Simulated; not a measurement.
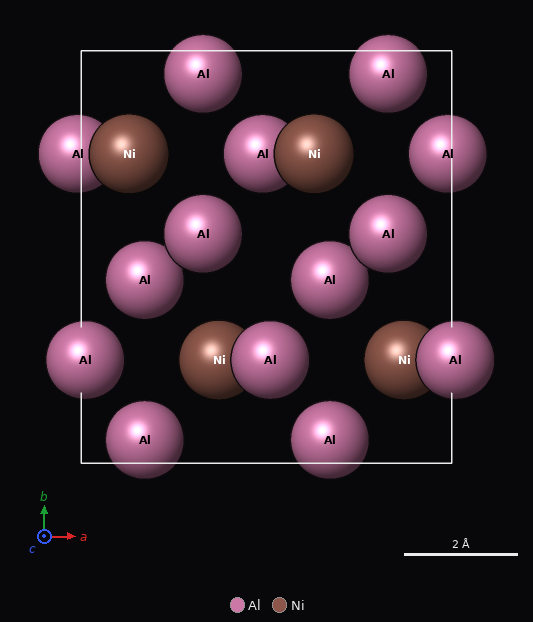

**Figure 1.** The input geometry (spheres-only view of the cell of the calculation, along the c axis).

Run report: Al3Ni, single-point calculation

System: Al3Ni (16 atoms in the cell).
Method: DFT PBE, scalar-relativistic, plane waves, PAW, no spin polarisation.

The structure derives from a Materials Project entry.

Input
```yaml
crystal:
  lattice:
    - [6.55890518, 0.0, 0.0]
    - [0.0, 7.30433827, 0.0]
    - [0.0, 0.0, 4.77057136]
  atoms:
    - { symbol: Al, position: [0.01038413, 0.25, 0.91571248] }
    - { symbol: Al, position: [0.17132076, 0.44389873, 0.36380374] }
    - { symbol: Al, position: [0.17132076, 0.05610127, 0.36380374] }
    - { symbol: Al, position: [0.32867924, 0.55610127, 0.86380374] }
    - { symbol: Al, position: [0.67132076, 0.44389873, 0.13619626] }
    - { symbol: Al, position: [0.82867924, 0.94389873, 0.63619626] }
    - { symbol: Al, position: [0.67132076, 0.05610127, 0.13619626] }
    - { symbol: Al, position: [0.82867924, 0.55610127, 0.63619626] }
    - { symbol: Al, position: [0.32867924, 0.94389873, 0.86380374] }
    - { symbol: Al, position: [0.51038413, 0.25, 0.58428752] }
    - { symbol: Al, position: [0.98961587, 0.75, 0.08428752] }
    - { symbol: Al, position: [0.48961587, 0.75, 0.41571248] }
    - { symbol: Ni, position: [0.87107884, 0.25, 0.44428404] }
    - { symbol: Ni, position: [0.37107884, 0.25, 0.05571596] }
    - { symbol: Ni, position: [0.12892116, 0.75, 0.55571596] }
    - { symbol: Ni, position: [0.62892116, 0.75, 0.94428404] }
basis:
  ecutwfc: 420
kpoints:
  mp_grid: { grid: [4, 4, 4] }
hamiltonian:
  xc: pbe
scf:
  occupations: { method: gaussian, width: 0.1 }
output:
  forces: true
  stress: true
  eigenvalues: true
```

Hardware: 8 threads of Intel Xeon @ 2.50GHz (Skylake/Cascade Lake), 32 GiB of memory available, shared host.

Command:
```bash
dft run input.yaml --threads 8 --pin off --max-ram 22528MiB --backend cpu --events-out ev --progress --plain --runs-dir out
```

Output
```
Engine: dft, x86_64-unknown-linux-gnu
Pseudopotentials: kind: paw
Pseudopotential: Al, paw, valence charge 3, recommended cutoff 420 eV (normal), Al.paw
Pseudopotential: Ni, paw, valence charge 18, recommended cutoff 420 eV (normal), Ni.paw
Functional definition: PBE
  parameter kappa = 0.804
  parameter beta = 0.06672455060314922
  exchange = pbe_x(kappa = kappa, mu = beta*pi^2/3)
  correlation = pbe_c(beta = beta)
Crystal: 16 atoms, lattice volume = 228.551 Å³
Basis set: ecut = 420 eV, 4435 PW (Γ), exchange–correlation on 90×100×64 points (8 copies of the dense FFT grid, shifted against one another)
Bands: 70, of which v1, the nominal top of the filled ones, is band 54 counted from 1 (53 counted from 0)
Symmetry: 8 space group operations
Space group: Pnma (ITA 62), of the structure as read, at distance tolerance 6.1e-5 Å
k-points: 27 of 64
Non-local potential: Al, projectors of the file, l = 0: 2, l = 1: 2, l = 2: 1
Non-local potential: Ni, projectors of the file, l = 0: 3, l = 1: 2, l = 2: 3, l = 3: 1
PAW form: soft (Blöchl's): semilocal exchange-correlation on the pseudo side does not see the compensation charge
PAW one-centre angular grid: Al, 110 points (default); XC on 64 Gauss nodes
PAW one-centre angular grid: Ni, 590 points (default); XC on 64 Gauss nodes
Initial density: superposition of atomic densities (neutral atoms: chi_scale 0, normalization atom), corrected by the library's trained network
Initial wavefunctions: pseudopotential atomic-orbital guess
Functional: x = pbe(κ = 0.804, μ = 0.2195149727645171), c = pbe(β = 0.06672455060314922)
SCF iter   1: F=—  HF=-29815.283989 eV  |F-HF|=—  |Δ(HF+E_count)|=         —  Δρ=3.35e-3  dr2=1.27e-2  ethr=1.77e-3  ⟨swp⟩=7.0  Hψ=8057  notcnv=0  defer=36
preconditioner: auto → Kerker (q_TF=auto, 2.408 Å⁻¹)  [metal: Δε(μ)=0.051 eV  Ē_g=6.519 eV  σ=0.100 eV  W_gap=0.28  n_scr=54 (ndim 8)  ℏωp=21.4 eV  f_vac=0.000  D(μ)=6.00/eV (n_scr^D=42)]
SCF iter   2: F=—  HF=-29815.283385 eV  |F-HF|=—  |Δ(HF+E_count)|=   6.04e-4  Δρ=2.08e-3  dr2=6.59e-3  ethr=1.18e-5  ⟨swp⟩=2.0  Hψ=3077  notcnv=0  defer=41
SCF iter   3: F=—  HF=-29815.282641 eV  |F-HF|=—  |Δ(HF+E_count)|=   7.44e-4  Δρ=1.44e-3  dr2=3.07e-3  ethr=6.11e-6  ⟨swp⟩=2.1  Hψ=2512  notcnv=0  defer=41
SCF iter   4: F=—  HF=-29815.282261 eV  |F-HF|=—  |Δ(HF+E_count)|=   3.80e-4  Δρ=4.96e-4  dr2=3.92e-4  ethr=2.84e-6  ⟨swp⟩=2.1  Hψ=2282  notcnv=0  defer=41
SCF iter   5: F=—  HF=-29815.282209 eV  |F-HF|=—  |Δ(HF+E_count)|=   5.20e-5  Δρ=8.29e-5  dr2=1.56e-5  ethr=3.63e-7  ⟨swp⟩=2.3  Hψ=2495  notcnv=0  defer=41
SCF iter   6: F=—  HF=-29815.282205 eV  |F-HF|=—  |Δ(HF+E_count)|=   4.12e-6  Δρ=1.39e-5  dr2=3.98e-7  ethr=1.44e-8  ⟨swp⟩=2.0  Hψ=2679  notcnv=0  defer=41
SCF iter   7: F=—  HF=-29815.282205 eV  |F-HF|=—  |Δ(HF+E_count)|=   8.43e-9  Δρ=1.49e-5  dr2=3.28e-7  ethr=9.26e-11  ⟨swp⟩=9.8  Hψ=8907  notcnv=0
SCF iter   8: F=-29815.282205 eV  HF=-29815.282205 eV  |F-HF|=4.87e-9  |Δ(HF+E_count)|=   4.29e-8  Δρ=1.64e-6  dr2=5.09e-9  ethr=9.26e-11  ⟨swp⟩=3.0  Hψ=6188  notcnv=0
SCF 1 converged in 8 iterations: F = -29815.282205 eV  dr2 = 5.09e-9
  greatest PAW one-centre occupation: 1.000 electrons in one spin orbital (limit 2), on the Ni atom at site 15 (counted from 0), in its partial waves of l = 1
SCF converged after 8 iterations
Free energy (F): -29815.282205 eV
Harris-Foulkes:  -29815.282205 eV  (|F-HF|=4.87e-9)
Internal energy: -29815.251930 eV  (E = F + TS)
E sigma→0 (E₀):  -29815.267067 eV
Entropy (-TS):   -0.030274 eV (-1.892 meV/atom)
Fermi energy:    10.448799 eV
--- Per-component energies (eV) ---
  E_band       = -1535.387272
  E_kinetic    = 1429.705201
  E_local      = -21409.471961  (includes V_loc(G=0)·N_el)
  E_nonlocal   = 2653.979316
  E_hartree    = 9365.862732
  E_xc         = -827.361923
  E_vxc        = -800.064382  (∫ρ·V_xc dr)
  E_paw        = -12125.139429  (= ΣΔE_a)
  E_vpaw       = -2141.272709  (= ΣTr[D̂ρ^β])
  E_aug_tail   = 0.002005  (compensation charges beyond the density's cutoff)
  E_ewald      = -8902.827871
  E_smearing   = -0.030274  (= −TS)
  E_closure    = -0.000000  (closes the sum)
  Σ components = -29815.282205   (vs F -29815.282205, Δ=0.00e0)
--- Forces (eV/Å), atoms counted from 1 ---
  atom   1  Al    -0.05526257     0.00000000    -0.02872741
  atom   2  Al     0.01766960     0.02651981     0.03729569
  atom   3  Al     0.01766960    -0.02651981     0.03729569
  atom   4  Al    -0.01766960    -0.02651981     0.03729569
  atom   5  Al     0.01766960     0.02651981    -0.03729569
  atom   6  Al    -0.01766960     0.02651981    -0.03729569
  atom   7  Al     0.01766960    -0.02651981    -0.03729569
  atom   8  Al    -0.01766960    -0.02651981    -0.03729569
  atom   9  Al    -0.01766960     0.02651981     0.03729569
  atom  10  Al    -0.05526257     0.00000000     0.02872741
  atom  11  Al     0.05526257     0.00000000     0.02872741
  atom  12  Al     0.05526257     0.00000000    -0.02872741
  atom  13  Ni     0.01391057     0.00000000    -0.03012953
  atom  14  Ni     0.01391057     0.00000000     0.03012953
  atom  15  Ni    -0.01391057     0.00000000     0.03012953
  atom  16  Ni    -0.01391057     0.00000000    -0.03012953
  max |Σ_I F_I| component: 3.12e-17 eV/Å
--- Stress (GPa, compression-positive) ---
        4.793248       0.000000       0.000000
        0.000000       4.254155       0.000000
        0.000000       0.000000       2.080974
  P = ⅓ Tr σ = 3.7095 GPa (37.095 kbar)
--- Band table (eV; the first three rows and the last of 27) ---
  k-point 0: bands = ["-93.3929", "-93.3928", "-93.3928", "-93.3928", "-53.8274", "-53.8273", "-53.8271", "-53.8271", "-53.8072", "-53.8071", "-53.8070", "-53.8070", "-53.7398", "-53.7398", "-53.7398", "-53.7398", "-0.6935", "1.9993", "2.0854", "2.6009", "2.7436", "4.8734", "4.9275", "4.9921", "5.2270", "5.3169", "5.5858", "6.5211", "6.5498", "6.7104", "6.9710", "7.1422", "7.1819", "7.2151", "7.2581", "7.3152", "7.4324", "7.4928", "7.5343", "7.7049", "7.7217", "7.7760", "7.7866", "7.8728", "7.8806", "8.1778", "8.4897", "8.6227", "8.8966", "9.4306", "9.6186", "9.6571", "9.8020", "9.9018", "10.0677", "10.8062", "12.0577", "12.1039", "12.4398", "12.5757", "12.5811", "12.5910", "12.7437", "12.7877", "12.8879", "12.9035", "13.7334", "14.2130", "14.3343", "14.6923"]
  k-point 1: bands = ["-93.3929", "-93.3928", "-93.3928", "-93.3928", "-53.8274", "-53.8273", "-53.8271", "-53.8271", "-53.8072", "-53.8071", "-53.8070", "-53.8070", "-53.7399", "-53.7399", "-53.7398", "-53.7398", "-0.2867", "2.3208", "2.4513", "2.9605", "2.9735", "3.1287", "5.1176", "5.1734", "5.2368", "5.3278", "5.3279", "5.6451", "5.9214", "5.9309", "6.8785", "6.8866", "7.0121", "7.1629", "7.3378", "7.4209", "7.5087", "7.5410", "7.5765", "7.6165", "7.7026", "7.7637", "7.8427", "7.8672", "7.9946", "8.1506", "8.1969", "8.2016", "8.3448", "8.7649", "9.4898", "9.6836", "9.7738", "10.2959", "10.5198", "10.6037", "12.2446", "12.8585", "12.8658", "13.0718", "13.1472", "13.6949", "13.7376", "13.9886", "14.1889", "14.3498", "14.5757", "14.7291", "15.2416", "15.2803"]
  k-point 2: bands = ["-93.3928", "-93.3928", "-93.3928", "-93.3928", "-53.8273", "-53.8273", "-53.8271", "-53.8271", "-53.8071", "-53.8071", "-53.8070", "-53.8070", "-53.7399", "-53.7399", "-53.7398", "-53.7398", "0.9098", "0.9098", "3.5218", "3.5218", "3.6285", "3.6285", "3.9423", "3.9423", "4.3264", "4.3264", "5.8154", "5.8154", "6.2778", "6.2778", "6.3843", "6.3843", "6.6643", "6.6643", "7.3628", "7.3628", "7.5120", "7.5120", "7.6079", "7.6079", "7.7258", "7.7258", "7.7347", "7.7347", "7.8958", "7.8958", "8.2562", "8.2562", "8.6653", "8.6653", "8.9355", "8.9355", "9.3670", "9.3670", "11.8178", "11.8178", "13.0549", "13.0549", "13.8472", "13.8472", "14.3972", "14.3972", "14.9554", "14.9554", "15.0381", "15.0381", "15.3412", "15.3412", "15.6143", "15.6143"]
  k-point 26: bands = ["-93.3928", "-93.3928", "-93.3928", "-93.3928", "-53.8272", "-53.8272", "-53.8272", "-53.8272", "-53.8071", "-53.8071", "-53.8071", "-53.8071", "-53.7398", "-53.7398", "-53.7398", "-53.7398", "2.2392", "2.2392", "2.2392", "2.2392", "2.6214", "2.6214", "2.6214", "2.6214", "6.1539", "6.1539", "6.1539", "6.1539", "6.9375", "6.9375", "6.9375", "6.9375", "7.2456", "7.2456", "7.2456", "7.2456", "7.4895", "7.4895", "7.4895", "7.4895", "7.9084", "7.9084", "7.9084", "7.9084", "8.2037", "8.2037", "8.2037", "8.2037", "9.0551", "9.0551", "9.0551", "9.0551", "9.8631", "9.8631", "9.8631", "9.8631", "11.3147", "11.3147", "11.3147", "11.3147", "14.2348", "14.2348", "14.2348", "14.2348", "15.0307", "15.0307", "15.0307", "15.0307", "15.6147", "15.6147"]
```

Key numbers

```json
{"quantity": "outcome", "value": "converged"}
{"quantity": "space group (tolerance 0.01 Å)", "value": "Pnma (62)"}
{"quantity": "electrons treated", "value": "108"}
{"quantity": "free energy", "value": "−29815.2822 eV"}
{"quantity": "Fermi energy", "value": "10.449 eV"}
{"quantity": "gap on the k-point mesh", "value": "none (metallic)"}
{"quantity": "pressure", "value": "3.71 GPa"}
{"quantity": "largest force (length of the vector)", "value": "0.062 eV/Å"}
{"quantity": "wall time", "value": "6.7 s (CPU time 46 s)"}
{"quantity": "peak memory", "value": "1.2 GiB"}
```

Remarks

The run has no spin polarisation, so a magnetic state may lie lower.
